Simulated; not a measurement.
# C₄H₄O: one molecule under many settings

How do the results and run time of C₄H₄O respond when the settings are drawn wide?

Computed with an electronic-structure code, Gaussian basis. Level: the settings change from run to run.

## (1) The geometry

The structure was relaxed beforehand with PBE0-D4 in a triple-zeta def2 set.

SMILES `C#CC(=C)O`, 9 atoms, charge 0, spin multiplicity 1.

Atoms are counted from 1 here; the program's logs count them from 0.

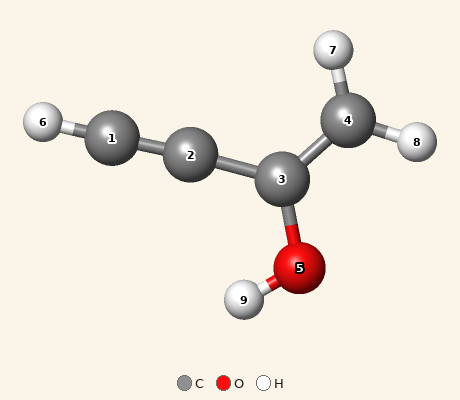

The geometry (carbon grey, oxygen red, hydrogen white); atoms are numbered from 1 in the order of the file.

## (2) PBE-QIDH/pcseg-2

Options: a point charge of 2.00 e beside it, relativity set to scalar, high accuracy, the search for lower states set to light.

in.yaml

```yaml
crystal:
  periodic: [false, false, false]
  atoms:
    - {symbol: C, position_ang: [-0.374084, 2.048688, -0.454417]}
    - {symbol: C, position_ang: [-0.160076, 0.900681, -0.167875]}
    - {symbol: C, position_ang: [0.088470, -0.441156, 0.244720]}
    - {symbol: C, position_ang: [0.296116, -1.438967, -0.613084]}
    - {symbol: O, position_ang: [0.103522, -0.658206, 1.589168]}
    - {symbol: H, position_ang: [-0.562315, 3.060339, -0.727355]}
    - {symbol: H, position_ang: [0.280805, -1.248965, -1.675328]}
    - {symbol: H, position_ang: [0.480680, -2.442432, -0.253275]}
    - {symbol: H, position_ang: [-0.064417, 0.173617, 2.040248]}
basis:
  gaussian: {orbitals: pcseg-2, point_charges: [{charge: 2.00, position_ang: [5.075, 0.979, 0.307]}]}
hamiltonian: {xc: {name: PBE-QIDH}, pseudopotentials: {relativity: scalar}}
accuracy: high
scf: {lower_state_search: light}
output: {forces: true}
```

On the command line:

```sh
dft run in.yaml --threads 4 --pin off --events-out ev --progress --plain --max-ram 10444MiB
```

Output, shortened:

```text
Functional definition: PBE-QIDH
  name "PBE-QIDH"
  cite "Brémond, Sancho-García, Pérez-Jiménez & Adamo, J. Chem. Phys. 141, 031101 (2014) doi:10.1063/1.4890314"
  cite "Perdew, Burke & Ernzerhof, Phys. Rev. Lett. 77, 3865 (1996) doi:10.1103/PhysRevLett.77.3865"
[...]
3641 factors; integrals over basis functions are off by at most 6.9e-9 eV
[...]
mean field -6245.74748053 eV, -229.5269863897 hartree, gradient 9.2e-8 eV, S^2 0.000000; 0 other end points of the search recorded, 0 dependent functions left out
5 core orbitals not correlated: weight in the atoms' cores, before any rotation towards them, 1.000 or more for the frozen orbitals, at most 0.000 for the correlated occupied ones
reference -6245.74748185 eV, -229.5269864384 hartree; 13, 13 occupied and 188, 188 virtual orbitals, 3641 factors
second order -26.01625113 eV of doubles, -0.00000000 eV of singles
[...]
Total energy: -6254.41956556 eV, -229.8456796366 hartree
Relativity: scalar
Atom 0 at    -0.374084     2.048688    -0.454417 Å, force     0.145460     0.118434    -0.035614 eV/Å
Atom 1 at    -0.160076     0.900681    -0.167875 Å, force     0.062184     0.089322     0.015174 eV/Å
Atom 2 at     0.088470    -0.441156     0.244720 Å, force     0.003107    -0.118790     0.055835 eV/Å
Atom 3 at     0.296116    -1.438967    -0.613084 Å, force     0.349651    -0.019385    -0.025304 eV/Å
Atom 4 at     0.103522    -0.658206     1.589168 Å, force     0.234367     0.417536    -0.021007 eV/Å
Atom 5 at    -0.562315     3.060339    -0.727355 Å, force    -0.103672    -0.138851     0.029858 eV/Å
Atom 6 at     0.280805    -1.248965    -1.675328 Å, force    -0.120810    -0.044388     0.181050 eV/Å
Atom 7 at     0.480680    -2.442432    -0.253275 Å, force    -0.150853     0.155150    -0.061451 eV/Å
Atom 8 at    -0.064417     0.173617     2.040248 Å, force    -0.218625    -0.366532    -0.113444 eV/Å
Dipole moment:    -0.362291     0.323625    -0.049282 e Å
```

Wall time 19 s (4 threads of Intel Xeon Platinum 8488C, shared host); peak memory 1.2 GiB.

Largest force 0.479 eV/Å, dipole 2.35 D.

## (3) HF/ANO-RCC-VTZP

Options: high accuracy.

in.yaml, as its differences from that of step 2:

```diff
@@ -13,6 +13,4 @@
 basis:
-  gaussian: {orbitals: pcseg-2, point_charges: [{charge: 2.00, position_ang: [5.075, 0.979, 0.307]}]}
-hamiltonian: {xc: {name: PBE-QIDH}, pseudopotentials: {relativity: scalar}}
+  gaussian: {orbitals: ANO-RCC-VTZP}
+hamiltonian: {xc: {name: HF}}
 accuracy: high
-scf: {lower_state_search: light}
-output: {forces: true}
```

Same command.

Output:

```text
Functional definition: HF
  name "HF"
  cite "Fock, Z. Phys. 61, 126 (1930) doi:10.1007/BF01340294"
  parent pbe
  exchange = exact_x
  correlation = 0
3853 factors; integrals over basis functions are off by at most 3.1e-9 eV
mean field evaluation 1: about -6221.8155 eV, gradient 3.8e1 eV
mean field evaluation 2: about -6221.9515 eV, gradient 3.8e1 eV
mean field evaluation 4: about -6225.2999 eV, gradient 4.3e0 eV
mean field evaluation 8: about -6225.3578 eV, gradient 1.7e-1 eV
mean field -6225.35803805 eV, -228.7776881992 hartree, gradient 6.4e-8 eV, S^2 0.000000; 0 other end points of the search recorded, 0 dependent functions left out
reference -6225.35803805 eV, -228.7776881992 hartree; 18, 18 occupied and 188, 188 virtual orbitals, 3853 factors
Total energy: -6225.35803805 eV, -228.7776881992 hartree
Relativity: scalar
```

It took 30 s on 4 threads of Intel Xeon Platinum 8488C, shared host; peak memory 1.3 GiB.

## (4) LC-wPBE/STO-3G

This run has charge +1, multiplicity 2, restricted open-shell orbitals, the search for lower states set to light.

in.yaml, as its differences from that of step 3:

```diff
@@ -13,4 +13,7 @@
 basis:
-  gaussian: {orbitals: ANO-RCC-VTZP}
-hamiltonian: {xc: {name: HF}}
-accuracy: high
+  gaussian: {orbitals: STO-3G}
+total_charge: 1
+magnetization: {spin_polarized: false, initial_magnetization: 1}
+hamiltonian: {xc: {name: LC-wPBE}}
+scf: {lower_state_search: light}
+output: {forces: true}
```

The command is unchanged.

Output, shortened:

```text
Functional definition: LC-wPBE
  name "LC-wPBE"
  cite "Vydrov & Scuseria, J. Chem. Phys. 125, 234109 (2006) doi:10.1063/1.2409292"
  cite "Heyd & Scuseria, J. Chem. Phys. 120, 7274 (2004) doi:10.1063/1.1668634"
  cite "Ernzerhof & Perdew, J. Chem. Phys. 109, 3313 (1998) doi:10.1063/1.476928"
  cite "Perdew, Burke & Ernzerhof, Phys. Rev. Lett. 77, 3865 (1996) doi:10.1103/PhysRevLett.77.3865"
  parent pbe
[...]
402 factors; integrals over basis functions are off by at most 5.1e-5 eV
182 factors; integrals over basis functions are off by at most 1.8e-6 eV
[...]
mean field -6164.91344224 eV, -226.5563902738 hartree, gradient 6.2e-5 eV, S^2 0.750000; 0 other end points of the search recorded, 0 dependent functions left out
[...]
reference -6164.91344224 eV, -226.5563902740 hartree; 18, 17 occupied and 11, 12 virtual orbitals, 402 factors
Total energy: -6164.91344224 eV, -226.5563902740 hartree
Atom 0 at    -0.374084     2.048688    -0.454417 Å, force     0.132376    -0.701288     0.086762 eV/Å
Atom 1 at    -0.160076     0.900681    -0.167875 Å, force    -0.022399     0.135175    -0.161309 eV/Å
Atom 2 at     0.088470    -0.441156     0.244720 Å, force    -1.005970     4.822562     4.257212 eV/Å
Atom 3 at     0.296116    -1.438967    -0.613084 Å, force     0.793377    -3.892018    -2.511849 eV/Å
Atom 4 at     0.103522    -0.658206     1.589168 Å, force     0.859988    -4.266973    -2.239005 eV/Å
Atom 5 at    -0.562315     3.060339    -0.727355 Å, force    -0.242568     1.301020    -0.320154 eV/Å
Atom 6 at     0.280805    -1.248965    -1.675328 Å, force    -0.000583     0.113543    -1.070379 eV/Å
Atom 7 at     0.480680    -2.442432    -0.253275 Å, force     0.187155    -1.002666     0.236676 eV/Å
Atom 8 at    -0.064417     0.173617     2.040248 Å, force    -0.701377     3.490646     1.722046 eV/Å
Dipole moment:    -0.004842     0.025326    -0.001496 e Å
```

Run time: 0.6 s. Hardware: 4 threads of Intel Xeon Platinum 8488C, shared host.

Largest force 6.511 eV/Å.

## (5) RPA/cc-pVTZ-DK

Options: charge -1, multiplicity 2, restricted open-shell orbitals, atoms shaken by 0.08 Å.

in.yaml

```yaml
crystal:
  periodic: [false, false, false]
  atoms:
    - {symbol: C, position_ang: [-0.390203, 2.138452, -0.425045]}
    - {symbol: C, position_ang: [-0.046894, 0.759028, -0.163303]}
    - {symbol: C, position_ang: [0.179044, -0.539191, 0.259827]}
    - {symbol: C, position_ang: [0.264081, -1.509428, -0.567826]}
    - {symbol: O, position_ang: [0.127599, -0.669460, 1.678628]}
    - {symbol: H, position_ang: [-0.461317, 3.105607, -0.723002]}
    - {symbol: H, position_ang: [0.152174, -1.303443, -1.730843]}
    - {symbol: H, position_ang: [0.575199, -2.487138, -0.237761]}
    - {symbol: H, position_ang: [-0.077495, 0.089194, 1.994977]}
basis:
  gaussian: {orbitals: cc-pVTZ-DK}
total_charge: -1
magnetization: {spin_polarized: false, initial_magnetization: 1}
hamiltonian: {xc: {name: PBE0}}
correlation: {method: rpa}
```

The command is unchanged.

Output, shortened:

```text
Functional definition: PBE0
  name "PBE0"
  cite "Adamo & Barone, J. Chem. Phys. 110, 6158 (1999) doi:10.1063/1.478522"
  cite "Perdew, Burke & Ernzerhof, Phys. Rev. Lett. 77, 3865 (1996) doi:10.1103/PhysRevLett.77.3865"
  parent pbe
[...]
1196 factors; integrals over basis functions are off by at most 9.2e-4 eV
[...]
mean field -6252.02932396 eV, -229.7578398779 hartree, gradient 1.0e-6 eV, S^2 0.750000; 2 other end points of the search recorded, 0 dependent functions left out
unrestricted determinant -6220.73666537 eV, -228.6078558857 hartree, S^2 1.2662
5 core orbitals not correlated: weight in the atoms' cores, before any rotation towards them, 1.000 or more for the frozen orbitals, at most 0.000 for the correlated occupied ones
reference -6219.52991872 eV, -228.5635087641 hartree; 14, 13 occupied and 187, 188 virtual orbitals, 1196 factors
Total energy: -6254.49864163 eV, -229.8485856285 hartree
Relativity: scalar
```

Wall time 6.5 s (4 threads of Intel Xeon Platinum 8488C, shared host); peak memory 0.54 GiB.

## (6) rPW86-PBE/def2-SVPD

in.yaml

```yaml
crystal:
  periodic: [false, false, false]
  atoms:
    - {symbol: C, position_ang: [-0.374084, 2.048688, -0.454417]}
    - {symbol: C, position_ang: [-0.160076, 0.900681, -0.167875]}
    - {symbol: C, position_ang: [0.088470, -0.441156, 0.244720]}
    - {symbol: C, position_ang: [0.296116, -1.438967, -0.613084]}
    - {symbol: O, position_ang: [0.103522, -0.658206, 1.589168]}
    - {symbol: H, position_ang: [-0.562315, 3.060339, -0.727355]}
    - {symbol: H, position_ang: [0.280805, -1.248965, -1.675328]}
    - {symbol: H, position_ang: [0.480680, -2.442432, -0.253275]}
    - {symbol: H, position_ang: [-0.064417, 0.173617, 2.040248]}
basis:
  gaussian: {orbitals: def2-SVPD}
hamiltonian: {xc: {name: rPW86-PBE}}
output: {forces: true}
```

The command is unchanged.

Output, shortened:

```text
Functional definition: rPW86-PBE
  name "rPW86-PBE"
  cite "Murray, Lee & Langreth, J. Chem. Theory Comput. 5, 2754 (2009) doi:10.1021/ct900365q"
  cite "Perdew, Burke & Ernzerhof, Phys. Rev. Lett. 77, 3865 (1996) doi:10.1103/PhysRevLett.77.3865"
  parent pbe
[...]
1117 factors; their error is unknown
[...]
mean field -6266.59234668 eV, -230.2930210917 hartree, gradient 8.3e-6 eV, S^2 0.000000; 0 other end points of the search recorded, 0 dependent functions left out
[...]
reference -6266.59245712 eV, -230.2930251502 hartree; 18, 18 occupied and 117, 117 virtual orbitals, 1117 factors
Total energy: -6266.59245712 eV, -230.2930251502 hartree
Atom 0 at    -0.374084     2.048688    -0.454417 Å, force    -0.313017     1.679242    -0.420822 eV/Å
Atom 1 at    -0.160076     0.900681    -0.167875 Å, force     0.305663    -1.638100     0.410754 eV/Å
Atom 2 at     0.088470    -0.441156     0.244720 Å, force    -0.129102     0.678491    -0.037683 eV/Å
Atom 3 at     0.296116    -1.438967    -0.613084 Å, force     0.134005    -0.650495    -0.498342 eV/Å
Atom 4 at     0.103522    -0.658206     1.589168 Å, force     0.097208    -0.574578     0.638350 eV/Å
Atom 5 at    -0.562315     3.060339    -0.727355 Å, force    -0.083313     0.447936    -0.120007 eV/Å
Atom 6 at     0.280805    -1.248965    -1.675328 Å, force     0.000102     0.045531    -0.456937 eV/Å
Atom 7 at     0.480680    -2.442432    -0.253275 Å, force     0.080937    -0.434341     0.124918 eV/Å
Atom 8 at    -0.064417     0.173617     2.040248 Å, force    -0.092483     0.446314     0.359768 eV/Å
Dipole moment:    -0.059086     0.308789    -0.000435 e Å
```

Wall time 1.8 s (4 threads of Intel Xeon Platinum 8488C, shared host).

Largest force 1.759 eV/Å, dipole 1.51 D.

[end of part 1 of 2]
